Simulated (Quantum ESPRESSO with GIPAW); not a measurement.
# Chemical-shift anisotropy of ¹⁹F in CaAlF₅

CaAlF₅ in the monoclinic space group C2/c. GIPAW with PBEsol, as programmed for Quantum ESPRESSO, gave the shielding tensors, after the atoms had been relaxed in the given cell. The plot shows what one of the F sites, F(1), would give in a powder that doesn't spin, from the shielding tensor alone; couplings to other nuclei are left out, and 2.5 ppm of broadening is added. No reference line is used, so all values count from the isotropic shift.

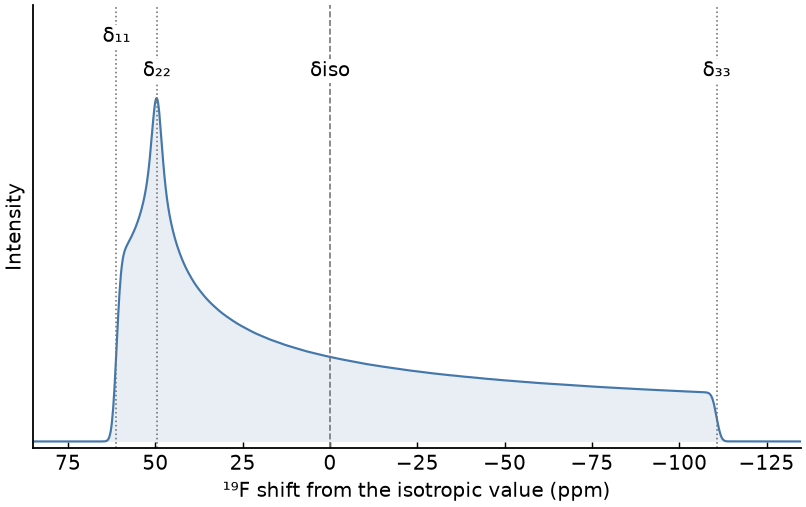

F(1) has one Al and one Ca at 1.77 to 2.19 Å. The pattern's two ends give δ₁₁ = 61.1 ppm and δ₃₃ = −110.7 ppm, its peak δ₂₂ = 49.6 ppm. The span is 171.8 ppm and the skew 0.87. Fast spinning at the magic angle would gather all this into one line at zero, the mean of the three.

Values given without a source come from calculations.

Measured cost of this study's runs, whether or not they are used above (PBEsol, CaAlF5, 14 atoms, k-mesh 3×3×2, cutoff 55 Ry), all on 4 MPI ranks of Arm Neoverse V1, shared host:

| program | run | wall time |
| --- | --- | --- |
| Quantum ESPRESSO's pw.x | SCF | 67 s |
| Quantum ESPRESSO's gipaw.x | NMR shieldings | 10 min |

Each time is that of one step. Some steps read the files of earlier runs, which need not all be listed here.

[This study's Quantum ESPRESSO runs used a patched development version (8.0dev).]
